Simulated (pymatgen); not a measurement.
# MnFeNiO₄ seen with X-rays and with neutrons

MnFeNiO₄ in the orthorhombic space group Imma; a = 6.064 Å, b = 6.143 Å and c = 8.253 Å (computed by DFT). The two patterns below are simulations from the same structure, for X-rays of 0.7293 Å and neutrons of 1.594 Å (without magnetic scattering). The axis Q = 4π sin θ/λ doesn’t depend on the wavelength, so lines of the same planes stand at the same place.

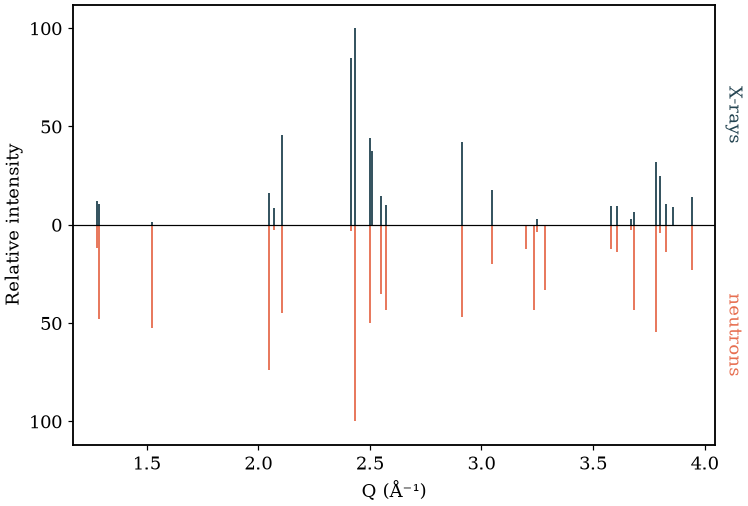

(211), at d = 2.582 Å, is the strongest line with both in the range shown. (020) goes from 16 % with X-rays to 74 % with neutrons. (121) goes from 85 % with X-rays to 3 % with neutrons. X-rays scatter from electrons, so Ni with 28 of them outweighs O with 8, and the atoms' scattering falls off towards high Q. Neutrons scatter from nuclei, without such a fall-off, and with scattering lengths that have nothing to do with the number of electrons: 10.3 fm for Ni, 9.4 fm for Fe, −3.7 fm for Mn and 5.8 fm for O. The negative sign of Mn means a phase opposite to that of the other nuclei. The X-ray pattern was computed with the atoms at rest, the neutron pattern with B factors of 1.2 to 2.3 Å². Both patterns are scaled to their strongest line in the range shown; lines under about 0.5 % are missing. The run says nothing on whether this crystal structure is the stable one.

Run times and hardware (pymatgen, MnFeNiO4), all on 1 thread of Arm Neoverse N1, shared host:

| run | wall time |
| --- | --- |
| X-ray powder pattern | 2.9 s |
| neutron powder pattern | 2.7 s |
